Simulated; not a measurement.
# The antisite Li_V in LiMgVO4 (Cmcm) at charge −1, part 2 of 2

One charge state (−1) of a antisite in LiMgVO4 (Cmcm), run in a cell of 56 host atoms with 1 V taken out and 1 Li put in.

Plane-wave PAW DFT, PBEsol; relaxation and single points of a defect supercell at fixed charge in a uniform background.

So far: Set-up; Geometry, PBEsol.

## 2. Geometry, PBEsol (continued)

Level of this step: plane-wave PAW DFT, PBEsol; relaxation of all atoms of a defect supercell at fixed charge in a uniform background.

The steps of the relaxation:

```
step  energy less that of the first step (eV)  largest force component (eV/Å)
   1                                   0.0000                          3.5912
   2                                  -1.5005                          1.6922
   3                                  -2.1502                          0.2311
   4                                  -2.2019                          0.0929
   5                                  -2.2155                          0.1473
   6                                  -2.2265                          0.0547
   7                                  -2.2457                          0.0838
   8                                  -2.2705                          0.1220
   9                                  -2.3031                          0.1589
  10                                  -2.3425                          0.0788
  11                                  -2.3505                          0.0882
  12                                  -2.3572                          0.1326
  13                                  -2.3638                          0.0622
  14                                  -2.3664                          0.0476
  15                                  -2.3677                          0.0241
  16                                  -2.3681                          0.0123
```

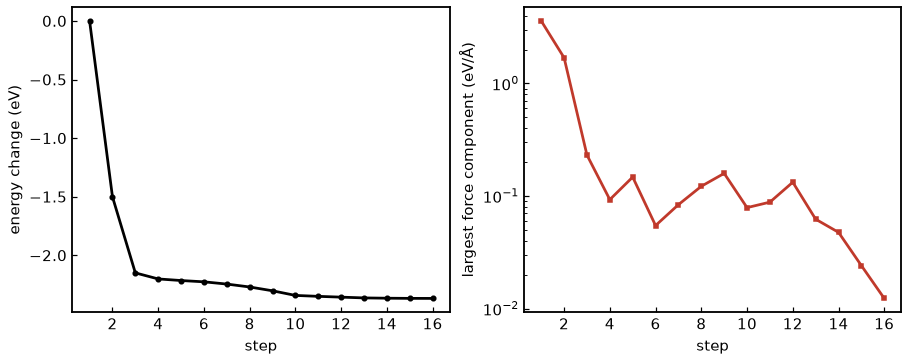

Energy and largest force along the relaxation.

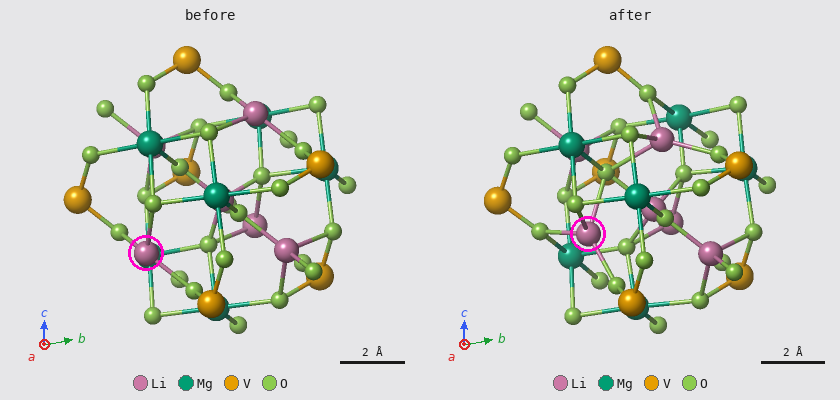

Before and after: the atoms that start within 5 Å of the centre. Li5, which moves most, is ringed if it is among them.

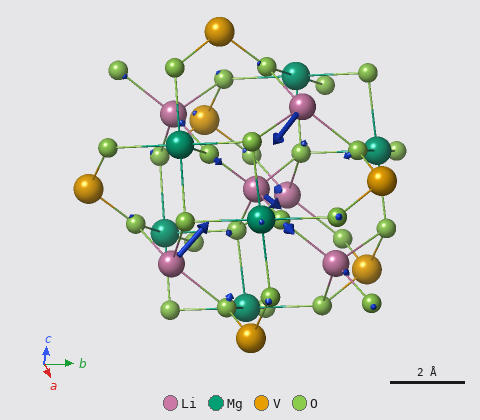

Displacements in the relaxation from the typed sites near the centre, exaggerated, the mean shift taken out; the longest in the cell stands for 1.00 Å.

The atoms that moved most (Å, from the sites as typed, ahead of the random displacement, the mean shift of all atoms taken out):

```
atom      dx      dy      dz  length
 Li5   0.907  -0.411  -0.091   1.000
 Li8  -0.900  -0.413  -0.092   0.995
Li23   0.000  -0.188   0.417   0.457
 O39  -0.002   0.131   0.336   0.361
 Li7   0.002   0.193  -0.111   0.223
 O44  -0.009  -0.104   0.175   0.203
 O53   0.162   0.053  -0.053   0.179
 O56  -0.156   0.052  -0.053   0.173
```

The largest force component ends at 0.0123 eV/Å, within the tolerance of 0.02 eV/Å. The energy fell by 2.37 eV, counted from the randomly displaced start.

Neighbours of Li23 at the end:

```
atom  distance (Å)
 O52         1.816
 O31         1.816
 O39         1.826
 O44         1.928
 Li7         2.317
 Li5         2.430
 Li8         2.435
 Li3         2.859
```

## 3. Single point

The relaxed structure is kept and the sampling changed to a 2×2×2 shifted mesh. This run also reports how far each state near the gap is spread, and the spin density at the nuclei.

The sampling is now a 2×2×2 shifted mesh.

qm1_M1.point/input.yaml reads:

```yaml
crystal:
  checkpoint: "../qm1_M1.relax.run"
  host: checkpoint
total_charge: -1
basis:
  ecutwfc: 420
  xc_grid: 2
hamiltonian:
  xc: pbesol
kpoints:
  mp_grid: { grid: [2, 2, 2], shift: [0.5, 0.5, 0.5] }
magnetization:
  spin_polarized: true
  initial_magnetization: 1
  spin_locking: { lock_magnetization: hard }
scf:
  occupations: { method: fermi_dirac, width: 0.01 }
  max_iter: 60
output:
  forces: true
  eigenvalues: true
  charged_corrections:
    epsilon: [3.63, 3.69, 3.6]
    static_epsilon: [12.15, 8.58, 7.38]
    defect_position: [0.697656, 0.552344, 0.447656]
  eigenstates: { localisation: true }
  populations: true
  efg: {}
  band_densities: [{ bands: [v1, v1] }, { bands: [c1, c1] }]
  write_density: true
  write_potential: true
  volumetric_format: npy
  elf: true
checkpoint:
  read: "../qm1_M1.relax.run"
  write: "../qm1_M1.point.run"
  compress: false
  write_wavefunctions: false
  write_every: 100000
```

Started as:

```console
$ dft run input.yaml --threads 4 --pin off --max-ram 7536MiB --backend cpu --events-out ev --progress --plain --runs-dir out
```

Numbers of over 12 decimals in the logs are rounded to 6 here.

Output:

```text
[...]
crystal.checkpoint: the structure is that of <dir>, a `relax` run, at its step 16: its result, under pbesol at a charge of -1 e; 56 atoms read, 0 with a starting moment; crystal.structure_sha256 for this input is
[...]
Crystal: 56 atoms, lattice volume = 599.453 Å³
Basis set: ecut = 420 eV, 11639 PW (Γ), exchange–correlation on 144×120×144 points (8 copies of the dense FFT grid, shifted against one another)
Bands: 252, of which v1, the nominal top of the filled ones, is band 196 counted from 1 (195 counted from 0)
Symmetry: 1 space group operations
[...]
k-points: 4 of 8 (time reversal used)
[...]
Stability of the state it starts from, as read at its close in the collinear treatment: not read negative (Ritz values of 1 − χ₀K, real part plus size of imaginary part, from 0.97 to 0.99, by its mixing steps under no symmetry); [...]
Starting moments: Σ|m| = 1 μB on 56 of 56 sites; this step starts from the density that it was given
[...]
iter 1 solved again at ethr=3.14e-7 eV; its pass at ethr=3.10e-3 eV (dr2=1.23e-3 eV) is discarded
[...]
SCF iter  10: F=-55312.026054 eV  HF=-55312.026054 eV  |F-HF|=1.45e-8  |Δ(HF+E_count)|=   5.28e-9  Δρ=1.55e-6 (↑1.03e-6 ↓1.55e-6)  dr2=2.77e-8  dr2_m=3.43e-9  M=1.000 μB ∫|m|=3.135 μB  ethr=2.56e-11  ⟨swp⟩=7.0  Hψ=9383  notcnv=0
SCF 1 converged in 10 iterations: F = -55312.026054 eV  dr2 = 2.77e-8
[...]
SCF converged after 10 iterations
[...]
Magnetization: 1.0000 μB (196.0000 up, 195.0000 down)
Absolute magnetization: 3.1424 μB (∫|ρ↑−ρ↓|, with the PAW one-centre terms)
[...]
Per-site moments (μB) at R_I (Å): [(0.000157511, 0.784873), (-0.00151183, 0.788211), (0.00155711, 0.758580), [... 53 left out ...]
Free energy (F): -55312.026054 eV
[...]
Internal energy: -55312.026054 eV  (E = F + TS)
E sigma→0 (E₀):  -55312.026054 eV
Fermi energy:    5.317771 (↑ 5.551722, ↓ 5.268596) eV
[...]
--- Forces (eV/Å), atoms counted from 1 ---
  atom   1  Li     0.00195338     0.00337275    -0.00455388
  atom   2  Li     0.00576421    -0.00067109     0.00344366
  [... 2 atoms left out ...]
  atom   5  Li    -0.00415165     0.01440545    -0.01155629
  [... 1 atom left out ...]
  atom   7  Li     0.00051065     0.00204653     0.00169001
  atom   8  Li     0.00620997     0.00620304    -0.00326325
  [... 14 atoms left out ...]
  atom  23  Li     0.00358892    -0.00381420    -0.00690794
  [... 7 atoms left out ...]
  atom  31  O     -0.01855646    -0.00712775    -0.00212838
  [... 7 atoms left out ...]
  atom  39  O      0.00064716     0.00597418     0.00139348
  [... 4 atoms left out ...]
  atom  44  O      0.00839223    -0.00449868     0.01995432
  [... 7 atoms left out ...]
  atom  52  O      0.01104386    -0.00693484    -0.02396179
  [... 3 atoms left out ...]
  atom  56  O     -0.00585557     0.00294993     0.00198305
  max |Σ_I F_I| component: 2.48e-5 eV/Å
--- PAW observables at the nuclei: V_zz in 10²¹ V/m², potentials from the cell's mean, atoms counted from 1 ---
  [... 2 lines on atoms farther from the defect left out ...]
  atom   2  Li V_zz =    -0.262614   η = 0.0162   by run symmetry: allowed
            electrostatic potential = -168.816360 V   contact ρ = 93.031063 e/Å³   contact ρ_s (e/Å³): all electrons -0.019147, valence -0.019082
  [... 4 lines on atoms farther from the defect left out ...]
  atom   5  Li V_zz =    +0.130416   η = 0.8302   by run symmetry: allowed
[...]
atom   7  Li V_zz =    +0.020919   η = 0.7430   by run symmetry: allowed
[...]
atom   8  Li V_zz =    +0.134469   η = 0.7733   by run symmetry: allowed
[...]
atom  23  Li V_zz =    -0.185564   η = 0.9598   by run symmetry: allowed
[...]
atom  31  O  V_zz =   +13.939493   η = 0.0419   by run symmetry: allowed
[...]
atom  39  O  V_zz =   +22.903207   η = 0.1221   by run symmetry: allowed
[...]
atom  44  O  V_zz =   -13.143080   η = 0.6333   by run symmetry: allowed
[...]
atom  52  O  V_zz =   +13.767598   η = 0.0430   by run symmetry: allowed
[...]
atom  56  O  V_zz =    -1.844161   η = 0.3428   by run symmetry: allowed
[...]
F Makov-Payne    = n/a  (the rows are of the electrons' constant alone; dft place-levels tells what screens the charge)
[...]
--- Band table (eV; the first three rows and the last of 8) ---
[...]
[... further k-points left out ...]
--- Löwdin populations: 56 sites ---
  site symbol       q [e]    m [muB]
     0     Li      2.2947     0.0000
     1     Li      2.2899    -0.0039
  [... 2 atoms left out ...]
     4     Li      2.2892    -0.0033
  [... 1 atom left out ...]
     6     Li      2.2883    -0.0016
     7     Li      2.2892    -0.0034
  [... 14 atoms left out ...]
    22     Li      2.2820    -0.0037
  [... 7 atoms left out ...]
    30      O      7.0367     0.5159
  [... 7 atoms left out ...]
    38      O      6.8176    -0.8355
  [... 4 atoms left out ...]
    43      O      6.8064     0.8487
  [... 7 atoms left out ...]
    51      O      7.0409     0.5092
  [... 3 atoms left out ...]
    55      O      6.7482    -0.0632
  spilling = 0.005731 (of n_electrons = 391.000000)
--- Band densities, each state counted as filled ---
  window                                       electrons  max residual (eV)  cut levels
  bands: [v1, v1]                    1.000000 + 1.000000             9.8e-5           0
  bands: [c1, c1]                    1.000000 + 1.000000             1.1e-4           0
```

It took 1.8 min on 4 threads of Arm Neoverse V2, shared host; peak memory 3.3 GiB; 6.8 min of CPU time.

Under PBEsol at a 2×2×2 shifted mesh the largest force component on this structure is 0.08 eV/Å.

From eigenstates.tsv, first k-point; energies on the run's zero. The participation number counts the atoms that a state is spread over, of 56; bands count from 0.

```
spin  band  energy (eV)  occupation  participation  largest share on  share
down   189        4.601        1.00           20.9               O40   0.10
down   190        4.724        1.00           12.1               O31   0.21
down   191        4.799        1.00            8.4               O52   0.24
down   192        4.865        1.00           14.4               O52   0.14
down   193        4.933        1.00            3.8               O44   0.47
down   194        4.968        1.00            4.9               O52   0.33
down   195        5.585        0.00            4.6               O44   0.27
down   196        5.714        0.00            3.5               O44   0.47
down   197        8.320        0.00            7.6               V20   0.24
down   198        8.448        0.00            7.9               V20   0.26
down   199        8.466        0.00            6.3               V17   0.28
  up   190        4.490        1.00           13.4               O31   0.21
  up   191        4.609        1.00            4.9               O39   0.43
  up   192        4.662        1.00           21.2               O37   0.10
  up   193        4.708        1.00           17.5               O43   0.11
  up   194        4.739        1.00           12.7               O52   0.20
  up   195        5.064        1.00            2.5               O39   0.61
  up   196        6.047        0.00            1.9               O39   0.72
  up   197        8.322        0.00            7.8               V20   0.24
  up   198        8.462        0.00            8.3               V20   0.29
  up   199        8.473        0.00            8.7               V17   0.26
  up   200        8.478        0.00            9.0               V20   0.19
```

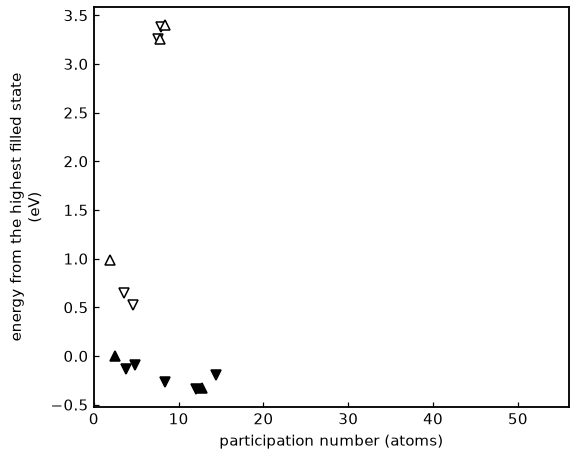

States next to the filling edge at the first k-point: energy against spread. Filled marks are occupied, open marks empty; triangles up and down are the spins.

Under PBEsol at the first k-point of a 2×2×2 shifted mesh, the highest filled state is spin up, spread over 3 of 56 atoms, and the lowest empty one, 0.52 eV above it, is spin down, spread over 5 of 56 atoms.

Löwdin populations of the atoms near the centre, and their excess over far atoms of the same element, which can also hold differences between inequivalent host sites (the log counts sites from 0):

```
atom  distance from the centre (Å)  electrons  excess
Li23                          0.46      2.282  -0.012
 O44                          1.48      6.806  -0.026
 O52                          1.85      7.041   0.209
 O31                          1.87      7.037   0.204
 O39                          2.03      6.818  -0.015
 Li8                          2.27      2.289  -0.005
 Li5                          2.28      2.289  -0.005
 Li7                          2.45      2.288  -0.005
```

The largest moments in the atoms' spheres: O44 0.70, O39 -0.65, O31 0.40, O52 0.40, O53 -0.06, O56 -0.06 μB.

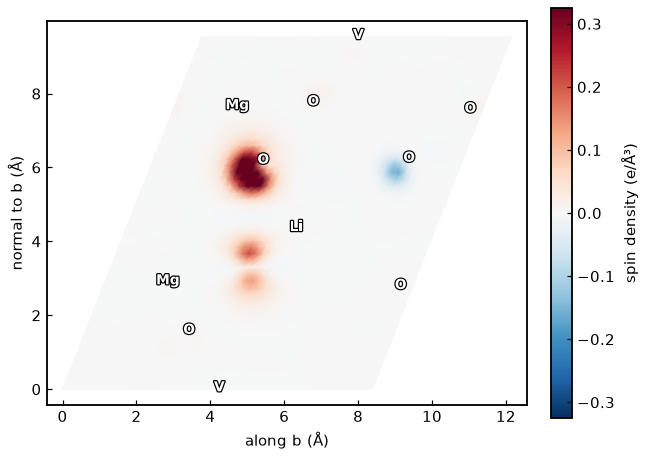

Spin density in the bc plane at fractional x = 0.698, through the centre, with atoms of Mg and Li and V and O within 0.45 Å of it.

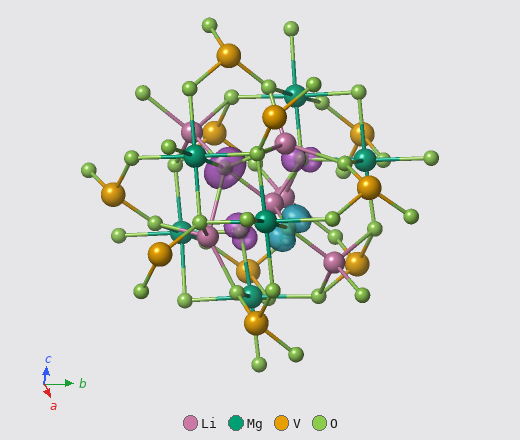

Surfaces of spin density = ±0.24 e/Å³, which hold about 50 % of the integral of its size. The two colours are the two signs. Atoms within 5.5 Å of the centre are drawn.

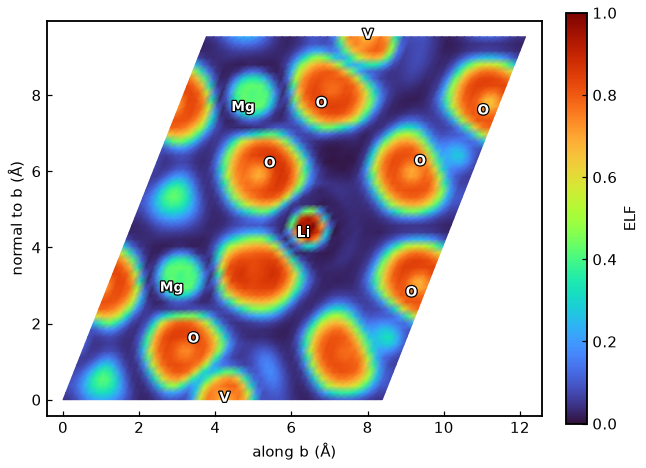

ELF in the bc plane at fractional x = 0.698, through the centre, with atoms of Mg and Li and V and O within 0.45 Å of it. It is the smooth field of the valence electrons, not physical close to the nuclei.

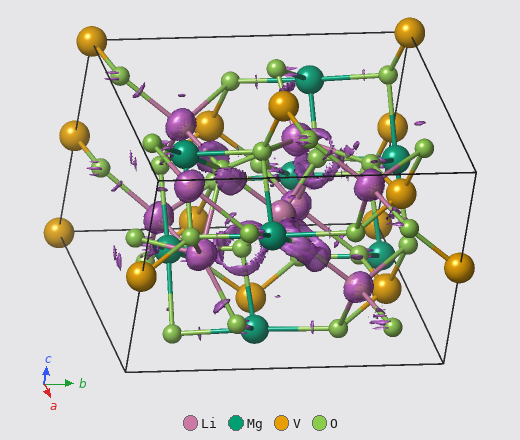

Surface of ELF = 0.85. Bonds to atoms that aren't drawn are left out.

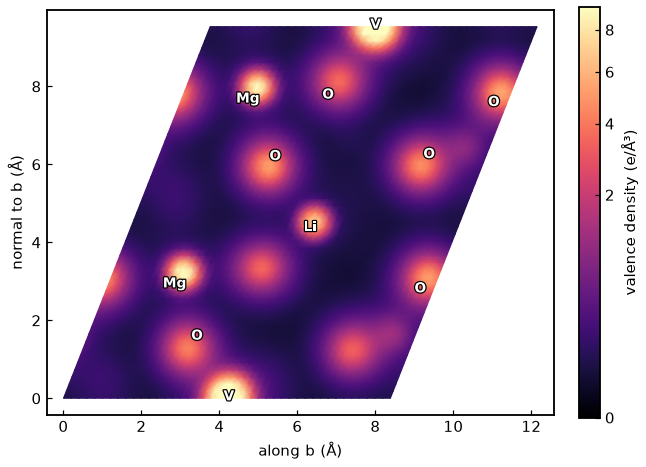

Valence density in the bc plane at fractional x = 0.698, through the centre, with atoms of Mg and Li and V and O within 0.45 Å of it. It is the smooth field of the valence electrons, not physical close to the nuclei. The colour scale is stretched toward low values.

## 4. Summary of results

```yaml
charge: −1
total_moment: 1.00 μB, locked in the input
energy_gained_in_the_first_finished_relaxation_of_this_state_as_set_up: 2.37 eV, from the randomly displaced start
largest_displacement_from_the_ideal_sites: 1.00 Å
neighbours_of_li23: O 1.82, O 1.82, O 1.83, O 1.93, Li 2.32, Li 2.43, Li 2.43 Å
move_of_li23_off_its_site: 0.46 Å
highest_filled_state_at_the_first_k_point: spin up, spread over 3 of 56 atoms
lowest_empty_state_at_the_first_k_point: 0.52 eV above it, spin down, spread over 5 of 56 atoms
largest_moment_in_an_atom_s_sphere: 0.70 μB on O44; 1 other comes within a tenth of that
```

In words: At charge −1 the cell relaxes by 2.37 eV from its start (a figure that depends in part on that start) in its first finished relaxation; after the last one (PBEsol) atoms stand up to 1.00 Å from the ideal sites; at the first k-point the highest filled state is spread over 3 of 56 atoms and the lowest empty one lies 0.52 eV above it. The energy fell by 2.368 eV from the randomly displaced start; against the sites as typed, Li5 ends farthest off, by 1.00 Å, once the mean shift is taken out. Keep in mind: the images are only 8.4 Å apart; PBEsol makes the gap too small and tends to spread out bound carriers.

[Logs are printed without paths, hosts, clocks, repeated set-up lines and the standing remarks that a program may print on its own settings, such as how far it seeks lower states.]

[Hosts, paths, dates, database ids (printed as entryN), source tags and the programs' standing remarks are cut or masked in the printed files.]

[A defect's name tells the site on which it was built; relaxed atoms can leave that site.]

[For some hosts the program warned that the k-mesh of the response run may be too coarse for force constants and the static dielectric constant; such warnings are not shown here.]
